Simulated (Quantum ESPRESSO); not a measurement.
## Magnetic state of FeBO3 from several starts

Wanted: the moments of FeBO3 and the energy of each order that was tried.

Program: Quantum ESPRESSO 7.5. Level of theory: PBE with U = 4.5 eV on Fe d (ortho-atomic projectors); plane waves with GBRV 1.5 PBE potentials, no spin-orbit coupling. Results are calculated unless marked as measured.

### Step 1. Starting point

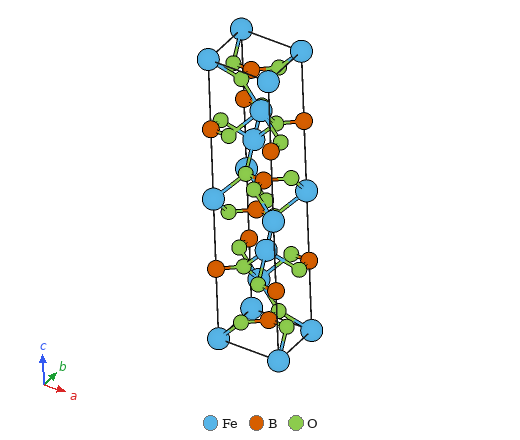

The starting structure, seen slightly off an axis (iron blue, boron orange, oxygen green). This picture shows the conventional cell, with its axes. Bonds to atoms that aren't drawn are left out. Some periodic images of atoms are drawn too.

The cell comes from the Crystallography Open Database.

### Step 2. Start 1: ferro ++

The signs are those of the starting moments on the seeded atoms, the atoms that are given a moment.

The input, pw.in:

```
&CONTROL
  calculation = 'scf'
  prefix = 'pwscf'
  outdir = './tmp'
  pseudo_dir = './pseudo'
  disk_io = 'nowf'
/
&SYSTEM
  ibrav = 0
  celldm(1) = 8
  nat = 10
  ntyp = 3
  ecutwfc = 40
  ecutrho = 280
  nbnd = 54
  occupations = 'smearing'
  smearing = 'fd'
  degauss = 0.00367493
  nspin = 2
  starting_magnetization(1) = 0.25
  starting_magnetization(2) = 0
  starting_magnetization(3) = 0
/
&ELECTRONS
  conv_thr = 2d-08
  electron_maxstep = 150
  mixing_beta = 0.3
/
ATOMIC_SPECIES
Fe     55.8450 fe_pbe_v1.5.uspp.F.UPF
B      10.8100 b_pbe_v1.4.uspp.F.UPF
O      15.9990 o_pbe_v1.2.uspp.F.UPF
CELL_PARAMETERS alat
   0.5463670657824    0.3154451724974    1.1411583635084
  -0.5463670657824    0.3154451724974    1.1411583635084
   0.0000000000000   -0.6308903450185    1.1411583635084
ATOMIC_POSITIONS crystal
Fe      0.0000000000    0.0000000000    0.0000000000
Fe      0.5000000000    0.5000000000    0.5000000000
B       0.2500000000    0.2500000000    0.2500000000
B       0.7500000000    0.7500000000    0.7500000000
O       0.5481000000    0.9519000000    0.2500000000
O       0.2500000000    0.5481000000    0.9519000000
O       0.9519000000    0.2500000000    0.5481000000
O       0.4519000000    0.0481000000    0.7500000000
O       0.7500000000    0.4519000000    0.0481000000
O       0.0481000000    0.7500000000    0.4519000000
K_POINTS automatic
6 6 6 0 0 0
HUBBARD {ortho-atomic}
U Fe-3d 4.5000
```

Started as:

```bash
$ OMP_NUM_THREADS=1 mpirun -n 4 pw.x -nk 4 -in pw.in > pw.out
```

The program printed:

```text
Program PWSCF v.7.5 starts

     Message from routine setup:
     using ibrav=0 with symmetry is DISCOURAGED, use correct ibrav instead

     K-points division:     npool     =       4
     Subspace diagonalization in iterative solution of the eigenvalue problem:

     G-vector sticks info
     --------------------
     sticks:   dense  smooth     PW     G-vecs:    dense   smooth      PW
     Sum        1845    1043    325                47815    20671    3555

     Using Slab Decomposition

     bravais-lattice index     =            0
     lattice parameter (alat)  =       8.0000  a.u.
     unit-cell volume          =     604.1928 (a.u.)^3
     number of atoms/cell      =           10
     number of atomic types    =            3
     number of electrons       =        74.00
     number of Kohn-Sham states=           54
     kinetic-energy cutoff     =      40.0000  Ry
     charge density cutoff     =     280.0000  Ry
     scf convergence threshold =      2.0E-08
     mixing beta               =       0.3000
     number of iterations used =            8  plain     mixing
     Exchange-correlation= SLA  PW   PBE  PBE
                           (   1   4   3   4   0   0   0)
     Hubbard projectors: ortho-atomic
     Hubbard parameters of DFT+U (Dudarev formulation) in eV:
     U(Fe-3d) =  4.5000

     Internal variables: lda_plus_u =T, lda_plus_u_kind = 0

     Internal variables: orbital_resolved =F, hub_pot_fix =F, apply_U = F

     celldm(1)=   8.000000  celldm(2)=   0.000000  celldm(3)=   0.000000
     celldm(4)=   0.000000  celldm(5)=   0.000000  celldm(6)=   0.000000

     crystal axes: (cart. coord. in units of alat)
               a(1) = (   0.546367   0.315445   1.141158 )
               a(2) = (  -0.546367   0.315445   1.141158 )
               a(3) = (   0.000000  -0.630890   1.141158 )

     reciprocal axes: (cart. coord. in units 2 pi/alat)
               b(1) = (  0.915136  0.528354  0.292101 )
               b(2) = ( -0.915136  0.528354  0.292101 )
               b(3) = (  0.000000 -1.056708  0.292101 )

     PseudoPot. # 1 for Fe read from file:
     fe_pbe_v1.5.uspp.F.UPF
     Pseudo is Ultrasoft + core correction, Zval = 16.0
     Generated by new atomic code, or converted to UPF format
     Using radial grid of  861 points,  6 beta functions with:
                l(1) =   0
                l(2) =   0
                l(3) =   1
                l(4) =   1
                l(5) =   2
                l(6) =   2
     Q(r) pseudized with  8 coefficients,  rinner =    1.000   1.000   1.000
                                                       1.000   1.000

     PseudoPot. # 2 for B  read from file:
     b_pbe_v1.4.uspp.F.UPF
     Pseudo is Ultrasoft + core correction, Zval =  3.0
     Generated by new atomic code, or converted to UPF format
     Using radial grid of  781 points,  4 beta functions with:
                l(1) =   0
                l(2) =   0
                l(3) =   1
                l(4) =   1
     Q(r) pseudized with  8 coefficients,  rinner =    1.100   1.100   1.100

     PseudoPot. # 3 for O  read from file:
     o_pbe_v1.2.uspp.F.UPF
     Pseudo is Ultrasoft + core correction, Zval =  6.0
     Generated by new atomic code, or converted to UPF format
     Using radial grid of  737 points,  5 beta functions with:
                l(1) =   0
                l(2) =   0
                l(3) =   1
                l(4) =   1
                l(5) =   2
     Q(r) pseudized with  8 coefficients,  rinner =    0.900   0.900   0.900
                                                       0.900   0.900

     atomic species   valence    mass     pseudopotential
     Fe               16.00    55.84500     Fe( 1.00)
     B                 3.00    10.81000     B ( 1.00)
     O                 6.00    15.99900     O ( 1.00)

     Starting magnetic structure
     atomic species   magnetization
     Fe              0.250
     B               0.000
     O               0.000

     12 Sym. Ops., with inversion, found ( 6 have fractional translation)

   Cartesian axes

     site n.     atom                  positions (alat units)
         1        Fe     tau(   1) = (   0.0000000   0.0000000   0.0000000  )
         2        Fe     tau(   2) = (   0.0000000  -0.0000000   1.7117375  )
         3        B      tau(   3) = (   0.0000000  -0.0000000   0.8558688  )
         4        B      tau(   4) = (   0.0000000  -0.0000000   2.5676063  )
         5        O      tau(   5) = (  -0.2206230   0.3154452   1.9970271  )
         6        O      tau(   6) = (  -0.1628720  -0.3487877   1.9970271  )
         7        O      tau(   7) = (   0.3834950   0.0333426   1.9970271  )
         8        O      tau(   8) = (   0.2206230  -0.3154452   1.4264480  )
         9        O      tau(   9) = (   0.1628720   0.3487877   1.4264480  )
        10        O      tau(  10) = (  -0.3834950  -0.0333426   1.4264480  )

     number of k points=    32  Fermi-Dirac smearing, width (Ry)=  0.0037
                       cart. coord. in units 2pi/alat
        k(    1) = (   0.0000000   0.0000000   0.0000000), wk =   0.0046296
        k(    2) = (   0.0000000  -0.1761179   0.0486835), wk =   0.0277778
        k(    3) = (   0.0000000  -0.3522359   0.0973670), wk =   0.0277778
        k(    4) = (  -0.0000000   0.5283538  -0.1460504), wk =   0.0138889
        k(    5) = (  -0.1525226  -0.0880590   0.0973670), wk =   0.0277778
        [... 27 further k-points ...]

     Dense  grid:    47815 G-vectors     FFT dimensions: (  60,  60,  60)

     Smooth grid:    20671 G-vectors     FFT dimensions: (  48,  48,  48)

     Check: negative core charge=   -0.000027
     Generating pointlists ...
     new r_m :   0.1976 (alat units)  1.5811 (a.u.) for type    1
     new r_m :   0.1344 (alat units)  1.0750 (a.u.) for type    2
     new r_m :   0.1344 (alat units)  1.0750 (a.u.) for type    3

     Initial potential from superposition of free atoms

     starting charge      71.9994, renormalised to      74.0000

     STARTING HUBBARD OCCUPATIONS:

     =================== HUBBARD OCCUPATIONS ===================
     ------------------------ ATOM    1 ------------------------
     Tr[ns(  1)] (up, down, total) =   5.00000  0.00000  5.00000
     Atomic magnetic moment for atom   1 =   5.00000
     [... lines left out ...]
     ------------------------ ATOM    2 ------------------------
     Tr[ns(  2)] (up, down, total) =   5.00000  0.00000  5.00000
     Atomic magnetic moment for atom   2 =   5.00000
     [... lines left out ...]
     Number of occupied Hubbard levels =   10.0000

     Atomic wfc used for Hubbard projectors are orthogonalized

     Starting wfcs are   58 randomized atomic wfcs

     Self-consistent Calculation

     iteration #  1     ecut=    40.00 Ry     beta= 0.30
     Davidson diagonalization with overlap
     ethr =  1.00E-02,  avg # of iterations =  3.8

     =================== HUBBARD OCCUPATIONS ===================
     ------------------------ ATOM    1 ------------------------
     Tr[ns(  1)] (up, down, total) =   4.96451  0.24598  5.21049
     Atomic magnetic moment for atom   1 =   4.71854
     [... lines left out ...]
     ------------------------ ATOM    2 ------------------------
     Tr[ns(  2)] (up, down, total) =   4.96451  0.24598  5.21049
     Atomic magnetic moment for atom   2 =   4.71854
     [... lines left out ...]
     Number of occupied Hubbard levels =   10.4210

     total energy              =    -707.16100156 Ry
     estimated scf accuracy    <       1.70776831 Ry

     total magnetization       =    10.00 Bohr mag/cell
     absolute magnetization    =    10.00 Bohr mag/cell

     iteration #  2     ecut=    40.00 Ry     beta= 0.30
     Davidson diagonalization with overlap
     ethr =  2.31E-03,  avg # of iterations =  1.6

     total energy              =    -707.46055964 Ry
     estimated scf accuracy    <       0.12257069 Ry

     total magnetization       =    10.00 Bohr mag/cell
     absolute magnetization    =    10.00 Bohr mag/cell

     iteration #  3     ecut=    40.00 Ry     beta= 0.30
     Davidson diagonalization with overlap
     ethr =  1.66E-04,  avg # of iterations =  3.8

     total energy              =    -707.48604907 Ry
     estimated scf accuracy    <       0.05724535 Ry

     total magnetization       =    10.00 Bohr mag/cell
     absolute magnetization    =    10.00 Bohr mag/cell

     [... further iterations left out ...]

     iteration #  8     ecut=    40.00 Ry     beta= 0.30
     Davidson diagonalization with overlap
     ethr =  3.79E-08,  avg # of iterations =  2.0

     total energy              =    -707.48963435 Ry
     estimated scf accuracy    <       0.00000937 Ry

     total magnetization       =    10.00 Bohr mag/cell
     absolute magnetization    =    10.01 Bohr mag/cell

     iteration #  9     ecut=    40.00 Ry     beta= 0.30
     Davidson diagonalization with overlap
     ethr =  1.27E-08,  avg # of iterations =  1.5

     total energy              =    -707.48963578 Ry
     estimated scf accuracy    <       0.00000121 Ry

     total magnetization       =    10.00 Bohr mag/cell
     absolute magnetization    =    10.01 Bohr mag/cell

     iteration # 10     ecut=    40.00 Ry     beta= 0.30
     Davidson diagonalization with overlap
     ethr =  1.63E-09,  avg # of iterations =  2.0

     total energy              =    -707.48963626 Ry
     estimated scf accuracy    <       0.00000003 Ry

     total magnetization       =    10.00 Bohr mag/cell
     absolute magnetization    =    10.01 Bohr mag/cell

     iteration # 11     ecut=    40.00 Ry     beta= 0.30
     Davidson diagonalization with overlap
     ethr =  3.41E-11,  avg # of iterations =  2.0

     Magnetic moment per site  (integrated on atomic sphere of radius R)
     atom   1 (R=0.198)  charge= 13.0089  magn=  4.0715
     atom   2 (R=0.198)  charge= 13.0089  magn=  4.0715
     atom   3 (R=0.134)  charge=  0.7615  magn=  0.0109
     atom   4 (R=0.134)  charge=  0.7615  magn=  0.0109
     atom   5 (R=0.134)  charge=  3.6837  magn=  0.1352
     atom   6 (R=0.134)  charge=  3.6837  magn=  0.1352
     atom   7 (R=0.134)  charge=  3.6837  magn=  0.1352
     atom   8 (R=0.134)  charge=  3.6837  magn=  0.1352
     atom   9 (R=0.134)  charge=  3.6837  magn=  0.1352
     atom  10 (R=0.134)  charge=  3.6837  magn=  0.1352

     End of self-consistent calculation

     =================== HUBBARD OCCUPATIONS ===================
     ------------------------ ATOM    1 ------------------------
     Tr[ns(  1)] (up, down, total) =   4.98795  0.63297  5.62092
     Atomic magnetic moment for atom   1 =   4.35498
     [... lines left out ...]
     ------------------------ ATOM    2 ------------------------
     Tr[ns(  2)] (up, down, total) =   4.98795  0.63297  5.62092
     Atomic magnetic moment for atom   2 =   4.35498
     [... lines left out ...]
     Number of occupied Hubbard levels =   11.2418

     [... lines left out ...]
     the Fermi energy is     9.4631 ev

!    total energy              =    -707.48963648 Ry
     estimated scf accuracy    <          7.3E-09 Ry
     smearing contrib. (-TS)   =      -0.00000000 Ry
     internal energy E=F+TS    =    -707.48963648 Ry

     The total energy is F=E-TS. E is the sum of the following terms:
     one-electron contribution =    -373.49748047 Ry
     hartree contribution      =     224.01565518 Ry
     xc contribution           =    -108.70664745 Ry
     ewald contribution        =    -449.47652747 Ry
     Hubbard energy            =       0.17536373 Ry

     total magnetization       =    10.00 Bohr mag/cell
     absolute magnetization    =    10.01 Bohr mag/cell

     convergence has been achieved in  11 iterations

=------------------------------------------------------------------------------=
   JOB DONE.
=------------------------------------------------------------------------------=
```

The job ended after 55 s (4 MPI ranks of Intel Xeon Platinum 8488C (Sapphire Rapids), shared host; peak memory 0.74 GiB).

Spin moment in the atom's sphere by atom:

```
atom  spin moment in the atom's sphere (μB)
 Fe1                                   4.07
 Fe2                                   4.07
  B3                                   0.01
  B4                                   0.01
  O5                                   0.14
  O6                                   0.14
  O7                                   0.14
  O8                                   0.14
  O9                                   0.14
 O10                                   0.14
```

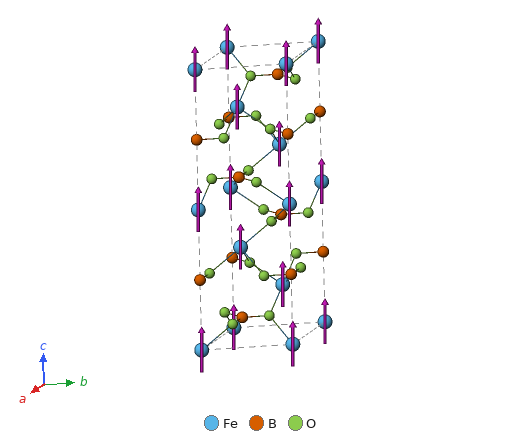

Spin moment in the atom's sphere as arrows, the longest 4.07 μB. Up and down stand for the sign. Arrows give size and sign along the axis of quantisation, drawn up and down the page. Bonds to atoms that aren't drawn are left out. Some periodic images of atoms are drawn too.

Numbers from this step:

```yaml
smearing_term_ts: 1.06e-8 eV
magnetization: 10 μB
absolute_magnetization: 10.01 μB
final_state: ferromagnetic
```

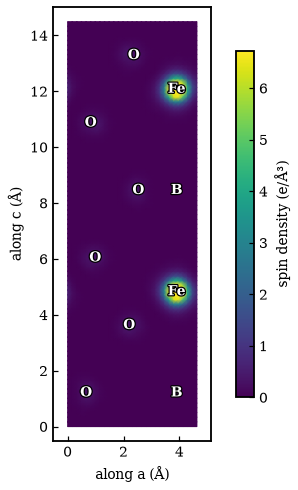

Spin density in the ac plane of the conventional cell at fractional y = 0.333, with atoms of Fe and B and O within 0.2 Å of it. The map starts off the cell's origin, so that atoms lie inside it.

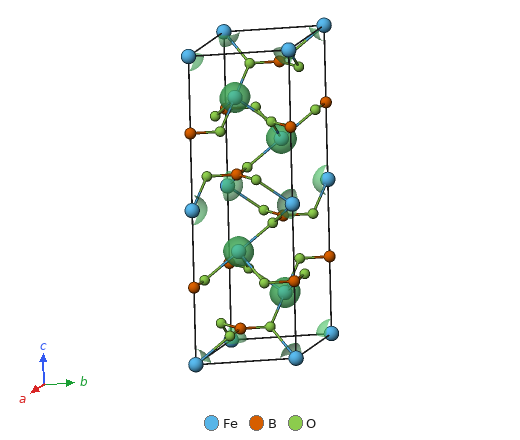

Surface of spin density = 0.63 e/Å³, which holds about 70 % of the integral of its size. Bonds to atoms that aren't drawn are left out.

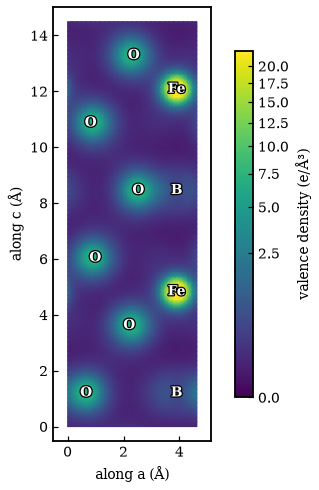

Valence density in the ac plane of the conventional cell at fractional y = 0.333, with atoms of Fe and B and O within 0.2 Å of it. It is the smooth field of the valence electrons, not physical close to the nuclei. The map starts off the cell's origin, so that atoms lie inside it. The colour scale is stretched toward low values.

(Part 1 of 2 ends here.)

[Logs and program files are shortened in this print: banners, set-up blocks, solver, clock and traceback lines can be left out without a mark of their own.]

[Logs are printed without paths, hosts, clocks, repeated set-up lines and the standing remarks that a program may print on its own settings, such as how far it seeks lower states.]

[Hosts, paths, dates, database ids (printed as entryN), source tags and the programs' standing remarks are cut or masked in the printed files.]

[Where a cell is said to come from a database of computed structures, the database is the Materials Project.]
